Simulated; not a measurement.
# Ca: single points about a listed cell, part 2 of 2

Aim: see how energy, forces, stress and gap of Ca answer to moves of single atoms, random distortions, further strains and shifts, swapped elements, distortions that keep the symmetry. Nothing is relaxed unless a step says so.

DFT PBE, scalar-relativistic, plane waves, PAW. Earlier steps stand in the parts before.

### 9 Substitution of an element, cell strained: Ca → Sr

input.yaml reads:

```yaml
crystal:
  lattice:
    - [2.1075036883, -3.5976374467, 0.0]
    - [2.1075036883, 3.5976374467, 0.0]
    - [0.0, 0.0, 6.5119009683]
  atoms:
    - { symbol: Sr, position: [0.8208611856, 0.1791388144, 0.25] }
    - { symbol: Sr, position: [0.1791388144, 0.8208611856, 0.75] }
basis:
  ecutwfc: 420
kpoints:
  mp_grid: { grid: [12, 12, 8] }
hamiltonian:
  xc: pbe
scf:
  occupations: { method: gaussian, width: 0.1 }
output:
  forces: true
  stress: true
  eigenvalues: true
  populations: true
  write_density: true
  write_potential: true
  elf: true
  volumetric_format: npy
```

Started as:

```
dft run input.yaml --threads 1 --pin off --max-ram 1331MiB --backend cpu --events-out ev --progress --plain --runs-dir out
```

The program printed, shortened:

```text
Warning: RAYON_NUM_THREADS=1 ignored (pool sized by the plan → 1); use --threads N
[...]
Pseudopotentials: kind: paw
Pseudopotential: Sr, paw, valence charge 10, recommended cutoff 420 eV (normal), Sr.paw
Functional definition: PBE
[...]
Crystal: 2 atoms, lattice volume = 98.747 Å³
Basis set: ecut = 420 eV, 1911 PW (Γ), exchange–correlation on 60×60×90 points (8 copies of the dense FFT grid, shifted against one another)
Bands: 14, of which v1, the nominal top of the filled ones, is band 10 counted from 1 (9 counted from 0)
Symmetry: 8 space group operations
Space group: Cmcm (ITA 63), of the structure as read, at distance tolerance 4.6e-5 Å
k-points: 215 of 1152
[...]
SCF iter   1: F=—  HF=-7088.371801 eV  |F-HF|=—  |Δ(HF+E_count)|=         —  Δρ=1.89e-3  dr2=8.59e-3  ethr=1.77e-3  ⟨swp⟩=8.4  Hψ=22150  notcnv=0
[...]
SCF iter   6: F=-7088.371394 eV  HF=-7088.371394 eV  |F-HF|=2.62e-9  |Δ(HF+E_count)|=   3.09e-8  Δρ=6.67e-6  dr2=4.15e-8  ethr=5.00e-10  ⟨swp⟩=12.0  Hψ=25539  notcnv=0
[...]
SCF converged after 6 iterations
Free energy (F): -7088.371394 eV
[...]
E sigma→0 (E₀):  -7088.366442 eV
Entropy (-TS):   -0.009905 eV (-4.952 meV/atom)
Fermi energy:    5.877746 eV
[...]
--- Forces (eV/Å), atoms counted from 1 ---
  atom   1  Sr     0.00000000    -0.03004207     0.00000000
  atom   2  Sr     0.00000000     0.03004207     0.00000000
[...]
--- Stress (GPa, compression-positive) ---
        1.356723       0.000000       0.000000
        0.000000       0.861387       0.000000
        0.000000       0.000000       2.582080
  P = ⅓ Tr σ = 1.6001 GPa (16.001 kbar)
--- Band table (eV; the first three rows and the last of 215) ---
  k-point 0: bands = ["-30.5247", "-30.4958", "-12.7064", "-12.4560", "-12.4261", "-12.3916", "-12.3915", "-12.3832", "2.0468", "4.7855", "6.2838", "8.0684", "8.3360", "8.4204"]
[...]
--- Löwdin populations: 2 sites ---
  site symbol       q [e]
     0     Sr      9.5723
     1     Sr      9.5723
  spilling = 0.042771 (of n_electrons = 20.000000)
```

It took 39 s on 1 thread of an Arm CPU, shared host; peak memory 0.54 GiB.

Site by site:

```csv
atom,Löwdin electrons
Sr1,9.57
Sr2,9.57
```

The Löwdin counts miss 0.86 of the 20 electrons, which the atomic orbitals do not span, so they are no charges.

Axes a, b and c in the maps are those of this run's conventional cell (a, b, c = 4.215, 7.195, 6.512 Å).

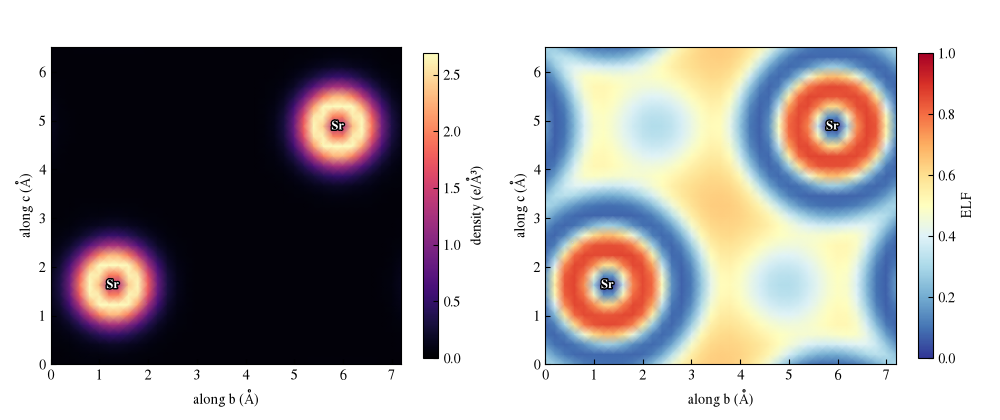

Density (left) and ELF (right) in a lattice plane of the grid's cell (edges 7.20 and 6.51 Å, at 0.000 of the third edge), which holds Sr. Only atoms in the plane are labelled. Both are smooth fields of the valence electrons: close to the nuclei they are not physical.

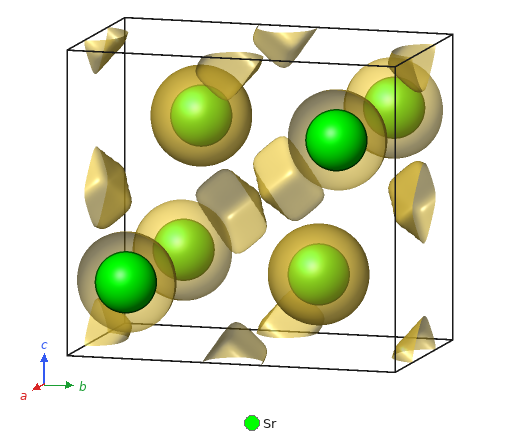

Surface of ELF = 0.58, drawn in one cell.

Maxima of ELF outside the ion cores: 0.64 between the atoms, 2.8 Å from Sr.

### 10 A change within a subgroup

The change: strain xx, yy, zz, yz, xz, xy = +1.1, +1.3, +2.7, +0.0, +0.0, +0.0 %; atoms moved by 0.25 Å root mean square, at most 0.25 Å.

input.yaml reads:

```yaml
crystal:
  lattice:
    - [1.9938668179, -3.4399371465, 0.0015619255]
    - [1.9938668179, 3.4399371465, -0.0015619255]
    - [0.0, -0.0029941914, 6.6866152171]
  atoms:
    - { symbol: Ca, position: [0.8603390147, 0.1396609853, 0.2215701293] }
    - { symbol: Ca, position: [0.1396609853, 0.8603390147, 0.7784298707] }
basis:
  ecutwfc: 420
kpoints:
  mp_grid: { grid: [10, 10, 6] }
hamiltonian:
  xc: pbe
scf:
  occupations: { method: gaussian, width: 0.1 }
output:
  forces: true
  stress: true
  eigenvalues: true
```

Started as:

```
dft run input.yaml --threads 1 --pin off --max-ram 1331MiB --backend cpu --events-out ev --progress --plain --runs-dir out
```

The program printed, shortened:

```text
Warning: RAYON_NUM_THREADS=1 ignored (pool sized by the plan → 1); use --threads N
[...]
[... 3 set-up lines as earlier in the session ...]
[...]
Crystal: 2 atoms, lattice volume = 91.724 Å³
Basis set: ecut = 420 eV, 1787 PW (Γ), exchange–correlation on 54×54×90 points (8 copies of the dense FFT grid, shifted against one another)
Bands: 14, of which v1, the nominal top of the filled ones, is band 10 counted from 1 (9 counted from 0)
[... 2 set-up lines as earlier in the session ...]
k-points: 172 of 600
[...]
SCF iter   1: F=—  HF=-3633.571809 eV  |F-HF|=—  |Δ(HF+E_count)|=         —  Δρ=1.33e-3  dr2=4.91e-3  ethr=1.77e-3  ⟨swp⟩=7.5  Hψ=16058  notcnv=0
[...]
SCF iter   6: F=-3633.571911 eV  HF=-3633.571911 eV  |F-HF|=3.69e-9  |Δ(HF+E_count)|=   1.49e-8  Δρ=4.54e-6  dr2=2.92e-8  ethr=5.00e-10  ⟨swp⟩=5.3  Hψ=11630  notcnv=0
[...]
SCF converged after 6 iterations
Free energy (F): -3633.571911 eV
[...]
E sigma→0 (E₀):  -3633.565501 eV
Entropy (-TS):   -0.012819 eV (-6.409 meV/atom)
Fermi energy:    4.450764 eV
[...]
--- Forces (eV/Å), atoms counted from 1 ---
  atom   1  Ca     0.00000000     0.18576459     0.50194498
  atom   2  Ca    -0.00000000    -0.18576459    -0.50194498
[...]
--- Stress (GPa, compression-positive) ---
       -1.451182      -0.000000       0.000000
       -0.000000      -0.304860       0.488431
        0.000000       0.488431      -0.333512
  P = ⅓ Tr σ = -0.6965 GPa (-6.965 kbar)
--- Band table (eV; the first three rows and the last of 172) ---
  k-point 0: bands = ["-37.8062", "-37.7916", "-18.8566", "-18.7506", "-18.7296", "-18.7258", "-18.7239", "-18.7221", "0.5106", "3.3283", "4.1032", "6.4577", "6.5636", "6.6115"]
[...]
```

Wall time 17 s (1 thread of an Arm CPU, shared host); peak memory 0.49 GiB.

### 11 One atom moved

What differs from the listed cell: atom 1 (Ca) moved by 0.23 Å.

input.yaml reads:

```yaml
crystal:
  lattice:
    - [1.971275995, -3.39549018, 0.0]
    - [1.971275995, 3.39549018, 0.0]
    - [0.0, 0.0, 6.50911174]
  atoms:
    - { symbol: Ca, position: [0.8355866, 0.1644134, 0.2845669285] }
    - { symbol: Ca, position: [0.1644134, 0.8355866, 0.75] }
basis:
  ecutwfc: 420
kpoints:
  mp_grid: { grid: [12, 12, 6] }
hamiltonian:
  xc: pbe
scf:
  occupations: { method: gaussian, width: 0.1 }
output:
  forces: true
  stress: true
  eigenvalues: true
  populations: true
```

Started as:

```
dft run input.yaml --threads 1 --pin off --max-ram 1331MiB --backend cpu --events-out ev --progress --plain --runs-dir out
```

The program printed, shortened:

```text
Warning: RAYON_NUM_THREADS=1 ignored (pool sized by the plan → 1); use --threads N
[...]
[... 3 set-up lines as earlier in the session ...]
[...]
Crystal: 2 atoms, lattice volume = 87.137 Å³
Basis set: ecut = 420 eV, 1729 PW (Γ), exchange–correlation on 54×54×90 points (8 copies of the dense FFT grid, shifted against one another)
Bands: 14, of which v1, the nominal top of the filled ones, is band 10 counted from 1 (9 counted from 0)
[... 1 set-up line as earlier in the session ...]
Space group: C2/m (ITA 12), of the structure as read, at distance tolerance 4.4e-5 Å
k-points: 242 of 864
[...]
SCF iter   1: F=—  HF=-3633.678105 eV  |F-HF|=—  |Δ(HF+E_count)|=         —  Δρ=1.45e-3  dr2=3.80e-3  ethr=1.77e-3  ⟨swp⟩=7.5  Hψ=22578  notcnv=0
[...]
SCF iter   6: F=-3633.678244 eV  HF=-3633.678244 eV  |F-HF|=6.03e-9  |Δ(HF+E_count)|=   1.83e-9  Δρ=4.40e-6  dr2=2.24e-8  ethr=5.00e-10  ⟨swp⟩=5.2  Hψ=16588  notcnv=0
[...]
SCF converged after 6 iterations
Free energy (F): -3633.678244 eV
[...]
E sigma→0 (E₀):  -3633.672782 eV
Entropy (-TS):   -0.010923 eV (-5.462 meV/atom)
Fermi energy:    4.785140 eV
[...]
--- Forces (eV/Å), atoms counted from 1 ---
  atom   1  Ca     0.00000000     0.01739650    -0.33731013
  atom   2  Ca     0.00000000    -0.01739650     0.33731013
[...]
--- Stress (GPa, compression-positive) ---
       -0.395454      -0.000000      -0.000000
       -0.000000      -0.160388      -0.027081
       -0.000000      -0.027081      -0.236633
  P = ⅓ Tr σ = -0.2642 GPa (-2.642 kbar)
--- Band table (eV; the first three rows and the last of 242) ---
  k-point 0: bands = ["-37.3554", "-37.3422", "-18.3989", "-18.2946", "-18.2923", "-18.2745", "-18.2744", "-18.2708", "0.7587", "3.6968", "4.4975", "6.9819", "7.0076", "7.0154"]
[...]
--- Löwdin populations: 2 sites ---
  site symbol       q [e]
     0     Ca      9.5154
     1     Ca      9.5154
  spilling = 0.048455 (of n_electrons = 20.000000)
```

Wall time 30 s (1 thread of an Arm CPU, shared host); peak memory 0.53 GiB.

Per atom:

```csv
atom,Löwdin electrons
Ca1,9.52
Ca2,9.52
```

The Löwdin counts miss 0.97 of the 20 electrons, which the atomic orbitals do not span, so they are no charges.

### 12 A distortion that keeps the symmetry

The change: strain xx, yy, zz, yz, xz, xy = +4.5, +3.1, +2.8, +0.0, +0.0, +0.0 %; atoms moved by 0.10 Å root mean square, at most 0.10 Å.

input.yaml reads:

```yaml
crystal:
  lattice:
    - [2.0591160533, -3.500275007, 0.0]
    - [2.0591160533, 3.500275007, 0.0]
    - [0.0, 0.0, 6.6929941467]
  atoms:
    - { symbol: Ca, position: [0.8503120144, 0.1496879856, 0.25] }
    - { symbol: Ca, position: [0.1496879856, 0.8503120144, 0.75] }
basis:
  ecutwfc: 420
kpoints:
  mp_grid: { grid: [12, 12, 8] }
hamiltonian:
  xc: pbe
scf:
  occupations: { method: gaussian, width: 0.1 }
output:
  forces: true
  stress: true
  eigenvalues: true
```

Started as:

```
dft run input.yaml --threads 1 --pin off --max-ram 1331MiB --backend cpu --events-out ev --progress --plain --runs-dir out
```

The program printed, shortened:

```text
Warning: RAYON_NUM_THREADS=1 ignored (pool sized by the plan → 1); use --threads N
[...]
[... 3 set-up lines as earlier in the session ...]
[...]
Crystal: 2 atoms, lattice volume = 96.479 Å³
Basis set: ecut = 420 eV, 1875 PW (Γ), exchange–correlation on 60×60×90 points (8 copies of the dense FFT grid, shifted against one another)
Bands: 14, of which v1, the nominal top of the filled ones, is band 10 counted from 1 (9 counted from 0)
[... 2 set-up lines as earlier in the session ...]
k-points: 215 of 1152
[...]
SCF iter   1: F=—  HF=-3633.631410 eV  |F-HF|=—  |Δ(HF+E_count)|=         —  Δρ=1.28e-3  dr2=3.69e-3  ethr=1.77e-3  ⟨swp⟩=7.3  Hψ=20050  notcnv=0
[...]
SCF iter   6: F=-3633.631545 eV  HF=-3633.631545 eV  |F-HF|=4.46e-9  |Δ(HF+E_count)|=   2.03e-8  Δρ=2.78e-6  dr2=1.22e-8  ethr=5.00e-10  ⟨swp⟩=5.3  Hψ=13538  notcnv=0
[...]
SCF converged after 6 iterations
Free energy (F): -3633.631545 eV
[...]
E sigma→0 (E₀):  -3633.625317 eV
Entropy (-TS):   -0.012456 eV (-6.228 meV/atom)
Fermi energy:    4.113995 eV
[...]
--- Forces (eV/Å), atoms counted from 1 ---
  atom   1  Ca     0.00000000     0.10584906     0.00000000
  atom   2  Ca     0.00000000    -0.10584906     0.00000000
[...]
--- Stress (GPa, compression-positive) ---
       -2.233257       0.000000       0.000000
        0.000000      -1.357855       0.000000
        0.000000       0.000000      -1.740343
  P = ⅓ Tr σ = -1.7772 GPa (-17.772 kbar)
--- Band table (eV; the first three rows and the last of 215) ---
  k-point 0: bands = ["-38.2699", "-38.2627", "-19.2785", "-19.2134", "-19.2051", "-19.1985", "-19.1977", "-19.1932", "0.2848", "3.1116", "3.8173", "6.1325", "6.1889", "6.2507"]
[...]
```

It took 22 s on 1 thread of an Arm CPU, shared host; peak memory 0.55 GiB.

### 13 Results

What follows sums up all 2 parts.

| step | case | energy (meV/atom) | pressure (GPa) | largest force (eV/Å) | gap on the mesh (eV) |
| --- | --- | --- | --- | --- | --- |
| 2 | a random distortion, cell strained | +0.0 | 1.3 | 0.12 | 0.00 |
| 5 | a distortion of lower symmetry | +44.7* | -1.3 | 0.26 | 0.00 |
| 9 | substitution of an element, cell strained: Ca → Sr | n/a | 1.6 | 0.03 | 0.00 |
| 10 | a change within a subgroup | +60.1* | -0.7 | 0.54 | 0.00 |
| 11 | one atom moved | +6.5 | -0.3 | 0.34 | 0.00 |
| 12 | a distortion that keeps the symmetry | +30.2* | -1.8 | 0.11 | 0.00 |

Energies are counted from step 2, with the smearing taken to zero; a star marks another k mesh, which can shift energies by itself, so starred rows don't rank against the others. Other atoms or functionals have another zero of energy (n/a). A gap of 0.00 means none on the mesh at this level.

Among the distorted cells of the listed formula and level the largest force, 0.54 eV/Å, comes in step 10, shared by 2 atoms. The pressure is 1.3 GPa in the smallest cell and -1.8 GPa in the largest; between them shape and moved atoms count too. The distorted cells of the listed formula and level show no gap on the mesh.
